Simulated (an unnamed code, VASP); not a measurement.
# HgSe: VASP beside the unnamed code

Aim: how closely do two programs agree when they are given the same cell, functional and k mesh? The cell comes out of the VASP series on this material, whose earlier steps may have relaxed, scaled or displaced it; both programs get it as it stands.

Method: plane waves, with VASP 6.6.1 beside it; band structure at HSE06, in the unnamed code.

### 1. The structure

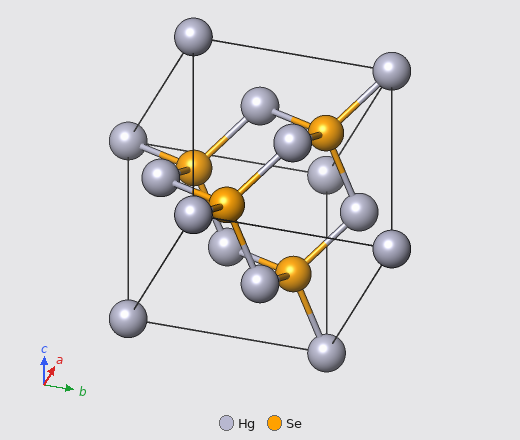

The starting structure, seen from a free direction (mercury light grey, selenium orange). This picture shows the conventional cell, with its axes. Bonds to atoms that aren't drawn are left out. Some periodic images of atoms are drawn too.

### 2. The unnamed code: band structure, HSE06

The unnamed code runs on its default PAW (the set named soft_2) files.

Levels along a path test the potential and the projectors away from the mesh points.

input.yaml reads:

```yaml
crystal:
  lattice:
    - [0.0, 3.039, 3.039]
    - [3.039, 0.0, 3.039]
    - [3.039, 3.039, 0.0]
  atoms:
    - { symbol: Hg, position: [0.0, 0.0, 0.0] }
    - { symbol: Se, position: [0.25, 0.25, 0.25] }
hamiltonian:
  xc: { exchange: pbe, correlation: pbe, exx: { coeff: 0.25, omega: 0.2 } }
  pseudopotentials: { kind: paw }
kpoints:
  mp_grid: { grid: [4, 4, 4] }
  band_path:
    path:
      - [0.0, 0.0, 0.0]
      - [0.5, 0.0, 0.5]
      - [0.5, 0.21429, 0.71429]
      - [0.41071, 0.33929, 0.75]
      - [0.16071, 0.16071, 0.32143]
      - [0.07143, 0.07143, 0.07143]
      - [0.21429, 0.21429, 0.21429]
      - [0.55357, 0.39286, 0.55357]
      - [0.58929, 0.25, 0.66071]
      - [0.5, 0.28571, 0.71429]
      - [0.5, 0.5, 0.5]
      - [0.375, 0.375, 0.75]
      - [0.5, 0.0, 0.5]
    npoints: 1
scf:
  occupations: { method: gaussian, width: 0.02 }
  n_extra_bands: 7
output:
  forces: true
  stress: true
  eigenvalues: true
```

Run with:

```console
dft run input.yaml --threads 4 --pin off --max-ram 9216MiB --backend cpu --events-out ev --progress --plain --runs-dir out
```

Numbers of over 12 decimals in the logs are rounded to 6 here.

Log:

```text
Warning: output.stress: scf.convergence.dr2_threshold = 1e-7 eV (the SCF's general default) is looser than the 2e-10 eV advised for a printed stress (1e-10 eV for each atom of the cell: 2). What an SCF threshold leaves in a stress goes as its square root, and in the free energy as the threshold itself, and one threshold admits the most on a small cell: [figures from the program's tests cut] Set scf.convergence.dr2_threshold to 2e-10 eV or tighter. The threshold is an SCF's pass mark: one that does not reach it within its budget of iterations ends unconverged, or closes short of it on a stop that the run arms, and scf.convergence.dr2_threshold's page says what that costs each kind of run
Warning: output.stress: scf.exx.energy_threshold = 1e-6 eV is looser than the 2e-8 eV advised for a stress under a hybrid functional (1e-8 eV for each atom of the cell: 2). Every SCF of the exchange loop can meet its threshold on dr2 while the loop round them stops early: no threshold on dr2 bounds what that leaves in the stress. Set scf.exx.energy_threshold to 2e-8 eV or tighter. The threshold is the loop's pass mark: a loop that does not reach it within its budget of cycles ends unconverged, and scf.exx.energy_threshold's page has the law
scf.n_extra_bands = 7 over 18 filled bands (N_el = 36.0): the run solves 25 bands
Engine: dft, x86_64-unknown-linux-gnu
Pseudopotentials: kind: paw
Pseudopotential: Hg, paw, valence charge 20, recommended cutoff 420 eV (normal), Hg.paw
Pseudopotential: Se, paw, valence charge 16, recommended cutoff 420 eV (normal), Se.paw
Functional definition: unnamed
  parameter a_1 = 0.25
  parameter omega_1 = 0.2/angstrom
  exchange = pbe_x + (-a_1)*pbe_x_sr(omega_1) + a_1*exact_x_sr(omega_1)
  correlation = pbe_c
Crystal: 2 atoms, lattice volume = 56.133 Å³
Basis set: ecut = 420 eV, 1067 PW (Γ), exchange–correlation on 60×60×60 points (8 copies of the dense FFT grid, shifted against one another)
Bands: 25, of which v1, the nominal top of the filled ones, is band 18 counted from 1 (17 counted from 0)
Symmetry: 24 space group operations
Space group: F-43m (ITA 216), of the structure as read, at distance tolerance 3.8e-5 Å
k-points: 8 of 64 (time reversal used)
Non-local potential: Hg, projectors of the file, l = 0: 3, l = 1: 2, l = 2: 2, l = 3: 1
Non-local potential: Se, projectors of the file, l = 0: 2, l = 1: 2, l = 2: 3, l = 3: 1
PAW form: soft (Blöchl's): semilocal exchange-correlation on the pseudo side does not see the compensation charge
PAW frozen core: Hg, regenerated for the run's functional, and the local potential with it (the file was generated under x = pbe(κ = 0.804, μ = 0.219515), c = pbe(β = 0.066725))
PAW frozen core: Se, regenerated for the run's functional, and the local potential with it (the file was generated under x = pbe(κ = 0.804, μ = 0.219515), c = pbe(β = 0.066725))
PAW one-centre angular grid: Hg, 590 points (default); XC on 64 Gauss nodes
PAW one-centre angular grid: Se, 590 points (default); XC on 64 Gauss nodes
Initial density: superposition of atomic densities (neutral atoms: chi_scale 0, normalization atom), corrected by the library's trained network
Initial wavefunctions: pseudopotential atomic-orbital guess
Functional: x = pbe(κ = 0.804, μ = 0.219515), c = pbe(β = 0.066725), warm-up for x = pbe(κ = 0.804, μ = 0.219515) + 0.25 (exact − pbe) at short range (hse, ω = 0.2 Å⁻¹), c = pbe(β = 0.066725)
SCF iter   1: F=—  HF=-19282.821402 eV  |F-HF|=—  |Δ(HF+E_count)|=         —  Δρ=2.25e-3  dr2=2.27e-3  ethr=1.77e-3  ⟨swp⟩=11.8  Hψ=952  notcnv=0
preconditioner: auto → none  [insulator: Δε(μ)=1.058 eV  Ē_g=13.754 eV  σ=0.020 eV  W_gap=0.67  n_scr=14 (ndim 8)  ℏωp=21.0 eV  f_vac=0.193  D(μ)=2.41/eV (n_scr^D=14)]
iter 2 solved again at ethr=4.88e-7 eV; its pass at ethr=6.30e-6 eV (dr2=1.76e-4 eV) is discarded
SCF iter   2: F=—  HF=-19282.820854 eV  |F-HF|=—  |Δ(HF+E_count)|=   5.48e-4  Δρ=5.12e-4  dr2=1.75e-4  ethr=4.88e-7  ⟨swp⟩=3.8  Hψ=929  notcnv=0  defer=1
SCF iter   3: F=—  HF=-19282.820850 eV  |F-HF|=—  |Δ(HF+E_count)|=   4.29e-6  Δρ=2.41e-4  dr2=1.33e-5  ethr=4.86e-7  ⟨swp⟩=3.0  Hψ=415  notcnv=0
SCF iter   4: F=—  HF=-19282.820876 eV  |F-HF|=—  |Δ(HF+E_count)|=   2.64e-5  Δρ=8.99e-5  dr2=2.20e-6  ethr=3.70e-8  ⟨swp⟩=3.1  Hψ=400  notcnv=0
SCF iter   5: F=—  HF=-19282.820885 eV  |F-HF|=—  |Δ(HF+E_count)|=   8.66e-6  Δρ=9.28e-6  dr2=4.37e-8  ethr=6.12e-9  ⟨swp⟩=3.1  Hψ=421  notcnv=0
SCF iter   6: F=—  HF=-19282.820885 eV  |F-HF|=—  |Δ(HF+E_count)|=   2.97e-7  Δρ=2.54e-6  dr2=2.41e-9  ethr=1.21e-10  ⟨swp⟩=4.0  Hψ=490  notcnv=0
SCF iter   7: F=-19282.820885 eV  HF=-19282.820885 eV  |F-HF|=2.44e-10  |Δ(HF+E_count)|=   6.04e-9  Δρ=6.66e-7  dr2=1.61e-10  ethr=6.68e-12  ⟨swp⟩=3.4  Hψ=451  notcnv=0
SCF 1 converged in 7 iterations: F = -19282.820885 eV  dr2 = 1.61e-10
  greatest PAW one-centre occupation: 1.000 electrons in one spin orbital (limit 2), on the Hg atom at site 0 (counted from 0), in its partial waves of l = 0
Initial density: handed on by an earlier stage of this run
Initial wavefunctions: those handed on with the density
Functional: x = pbe(κ = 0.804, μ = 0.219515) + 0.25 (exact − pbe) at short range (hse, ω = 0.2 Å⁻¹), c = pbe(β = 0.066725)
Exchange kernel: α = 0.2500, screened, ω = 0.2000 Å⁻¹, Wigner–Seitz truncation, v(0) = 1113.9406 eV·Å³, q-mesh 4×4×4, nearest image of the exchange supercell L = 17.19 Å, pair-density grid 18×18×18, without the augmentation charges, whose exchange is taken in its separable form by FFT convolution over the k-point mesh (sized by the pseudopotential files, 24×24×24 at the most), smooth part of the exact exchange by density-matrix convolution
Frozen-core exchange: fock
iter 1 solved again at ethr=5.21e-5 eV; its pass at ethr=1.00e-1 eV (dr2=1.88e-2 eV) is discarded
SCF iter   1: F=—  HF=-19287.721231 eV  |F-HF|=—  |Δ(HF+E_count)|=         —  Δρ=7.41e-3  dr2=1.96e-2  ethr=5.21e-5  ⟨swp⟩=4.5  Hψ=967  notcnv=0
preconditioner: auto → none  [insulator: Δε(μ)=1.835 eV  Ē_g=15.644 eV  σ=0.020 eV  W_gap=0.67  n_scr=14 (ndim 8)  ℏωp=21.0 eV  f_vac=0.192  D(μ)=2.41/eV (n_scr^D=14)]
[...]
SCF iter   5: F=-19287.710401 eV  HF=-19287.710401 eV  |F-HF|=3.65e-8  |Δ(HF+E_count)|=   1.49e-5  Δρ=2.06e-5  dr2=9.63e-8  ethr=1.08e-7  ⟨swp⟩=3.0  Hψ=444  notcnv=0
SCF 2 converged in 5 iterations: F = -19287.710401 eV  dr2 = 9.63e-8
  greatest PAW one-centre occupation: 1.001 electrons in one spin orbital (limit 2), on the Hg atom at site 0 (counted from 0), in its partial waves of l = 0
hybrid outer 1: dexx = +8.483e-3 eV, tail = 5.65e-3 eV
Exchange kernel: α = 0.2500, screened, ω = 0.2000 Å⁻¹, Wigner–Seitz truncation, v(0) = 1113.9406 eV·Å³, q-mesh 4×4×4, nearest image of the exchange supercell L = 17.19 Å, pair-density grid 18×18×18, without the augmentation charges, whose exchange is taken in its separable form by FFT convolution over the k-point mesh (sized by the pseudopotential files, 24×24×24 at the most), smooth part of the exact exchange by density-matrix convolution
Frozen-core exchange: fock
SCF iter   1: F=—  HF=-19287.719978 eV  |F-HF|=—  |Δ(HF+E_count)|=         —  Δρ=8.48e-4  dr2=2.94e-4  ethr=7.85e-5  ⟨swp⟩=2.6  Hψ=405  notcnv=0
preconditioner: auto → none  [insulator: Δε(μ)=1.870 eV  Ē_g=15.577 eV  σ=0.020 eV  W_gap=0.67  n_scr=14 (ndim 8)  ℏωp=21.0 eV  f_vac=0.194  D(μ)=2.41/eV (n_scr^D=14)]
SCF iter   2: F=—  HF=-19287.719890 eV  |F-HF|=—  |Δ(HF+E_count)|=   8.74e-5  Δρ=9.44e-5  dr2=2.35e-5  ethr=7.40e-7  ⟨swp⟩=3.0  Hψ=477  notcnv=0
SCF iter   3: F=-19287.719890 eV  HF=-19287.719890 eV  |F-HF|=3.89e-9  |Δ(HF+E_count)|=   6.16e-7  Δρ=2.85e-5  dr2=2.03e-5  ethr=7.77e-9  ⟨swp⟩=2.9  Hψ=370  notcnv=0
SCF 3 stopped early in 3 iterations: F = -19287.719890 eV  dr2 = 2.03e-5
hybrid outer 2: dexx = +1.301e-4 eV, tail = 4.14e-5 eV, Δε = 6.80e-2 eV (about 1.03e-2 eV left of the loop's levels)
Exchange kernel: α = 0.2500, screened, ω = 0.2000 Å⁻¹, Wigner–Seitz truncation, v(0) = 1113.9406 eV·Å³, q-mesh 4×4×4, nearest image of the exchange supercell L = 17.19 Å, pair-density grid 18×18×18, without the augmentation charges, whose exchange is taken in its separable form by FFT convolution over the k-point mesh (sized by the pseudopotential files, 24×24×24 at the most), smooth part of the exact exchange by density-matrix convolution
Frozen-core exchange: fock
SCF iter   1: F=—  HF=-19287.720014 eV  |F-HF|=—  |Δ(HF+E_count)|=         —  Δρ=1.17e-4  dr2=8.01e-6  ethr=5.75e-7  ⟨swp⟩=4.2  Hψ=474  notcnv=0
preconditioner: auto → none  [insulator: Δε(μ)=1.871 eV  Ē_g=15.572 eV  σ=0.020 eV  W_gap=0.67  n_scr=14 (ndim 8)  ℏωp=21.0 eV  f_vac=0.194  D(μ)=2.41/eV (n_scr^D=14)]
SCF iter   2: F=—  HF=-19287.720012 eV  |F-HF|=—  |Δ(HF+E_count)|=   2.23e-6  Δρ=7.39e-6  dr2=1.30e-6  ethr=1.81e-8  ⟨swp⟩=3.0  Hψ=409  notcnv=0
SCF iter   3: F=—  HF=-19287.720040 eV  |F-HF|=—  |Δ(HF+E_count)|=   2.81e-5  Δρ=2.01e-5  dr2=1.96e-7  ethr=3.11e-11  ⟨swp⟩=4.4  Hψ=713  notcnv=0  defer=1
SCF iter   4: F=—  HF=-19287.720040 eV  |F-HF|=—  |Δ(HF+E_count)|=   7.65e-8  Δρ=3.26e-6  dr2=1.71e-8  ethr=3.11e-11  ⟨swp⟩=4.0  Hψ=532  notcnv=0
SCF iter   5: F=—  HF=-19287.720040 eV  |F-HF|=—  |Δ(HF+E_count)|=  9.42e-10  Δρ=5.63e-7  dr2=1.38e-8  ethr=8.81e-12  ⟨swp⟩=3.0  Hψ=375  notcnv=0
SCF iter   6: F=-19287.720040 eV  HF=-19287.720040 eV  |F-HF|=2.32e-9  |Δ(HF+E_count)|=   1.08e-7  Δρ=2.61e-6  dr2=3.89e-9  ethr=1.92e-12 (applied; sched 1.00e-12)  ⟨swp⟩=4.0  Hψ=605  notcnv=0
SCF 4 converged in 6 iterations: F = -19287.720040 eV  dr2 = 3.89e-9
hybrid outer 3: dexx = +3.364e-6 eV, tail = 2.21e-8 eV, Δε = 9.83e-3 eV (about 2.45e-4 eV left of the loop's levels)
NSCF: frozen V_eff on 13 k-points
hybrid SCF converged: 3 outer / 14 inner (+7 warm-up), last move |dexx| = 3.36e-6 eV, tail = 2.21e-8 eV
Stability not checked: this state was not tested for a lower state beside it, because the functional holds exact exchange (a hybrid, or Hartree-Fock), whose exchange loop this test does not read (fock_operator; see scf.lower_state_search)
Free energy (F): -19287.720040 eV
Frozen-core exchange: fock
Harris-Foulkes:  -19287.720040 eV  (|F-HF|=2.32e-9)
Internal energy: -19287.719558 eV  (E = F + TS)
E sigma→0 (E₀):  -19287.719799 eV
Entropy (-TS):   -0.000482 eV (-0.241 meV/atom)
Fermi energy:    8.396584 eV
--- Per-component energies (eV) ---
  E_band       = -968.706852
  E_kinetic    = 721.405423
  E_local      = -5779.966637  (includes V_loc(G=0)·N_el)
  E_nonlocal   = -520.685771
  E_hartree    = 2648.160362
  E_xc         = -258.785179
  E_vxc        = -285.515614  (∫ρ·V_xc dr)
  E_exx        = -146.656213  (= α·E_x^exact, valence–valence)
  E_paw        = -11777.522577  (= ΣΔE_a)
  E_vpaw       = -106.950926  (= ΣTr[D̂ρ^β])
  E_aug_tail   = 0.000351  (compensation charges beyond the density's cutoff)
  E_ewald      = -4170.766268
  E_core_change = -2.903049  (= ΣΔE_core)
  E_smearing   = -0.000482  (= −TS)
  E_closure    = 0.000000  (closes the sum)
  Σ components = -19287.720040   (vs F -19287.720040, Δ=0.00e0)
--- Forces (eV/Å), atoms counted from 1 ---
  atom   1  Hg     0.00000000    -0.00000000     0.00000000
  atom   2  Se    -0.00000000     0.00000000    -0.00000000
  max |Σ_I F_I| component: 2.31e-18 eV/Å
--- Stress (GPa, compression-positive) ---
        3.167922       0.000000      -0.000000
        0.000000       3.167922       0.000000
       -0.000000       0.000000       3.167922
  P = ⅓ Tr σ = 3.1679 GPa (31.679 kbar)
--- Band table (eV; the first three rows and the last of 8) ---
  k-point 0: bands = [... 14 lower, 0.8957, 8.2119, 8.3905, 8.3905, 8.3905, 14.8101, 14.8101, 14.8101, ... 3 higher]
  k-point 1: bands = [... 14 lower, 0.8982, 4.9540, 7.8201, 7.8201, 10.2628, 14.6888, 15.4589, 15.4589, ... 3 higher]
  k-point 2: bands = [... 14 lower, 1.2643, 2.4744, 7.3129, 7.3129, 10.3557, 15.6021, 15.6021, 16.4346, ... 3 higher]
  k-point 7: bands = [... 14 lower, 1.5751, 2.7071, 5.4362, 5.7161, 13.0795, 14.3597, 15.4963, 16.7372, ... 3 higher]
```

Elapsed: 19 s, on 4 threads of Intel Xeon 6975P-C (Granite Rapids), shared host; peak memory 0.82 GiB.

(Continued in part 2 of 2.)

[Lines on the potential files, build, host, timing and source positions are cut from VASP's logs without a mark.]

[Logs are printed without paths, hosts, clocks, repeated set-up lines and the standing remarks that a program may print on its own settings, such as how far it seeks lower states.]

[Hosts, paths, dates, database ids (printed as entryN), source tags and the programs' standing remarks are cut or masked in the printed files.]
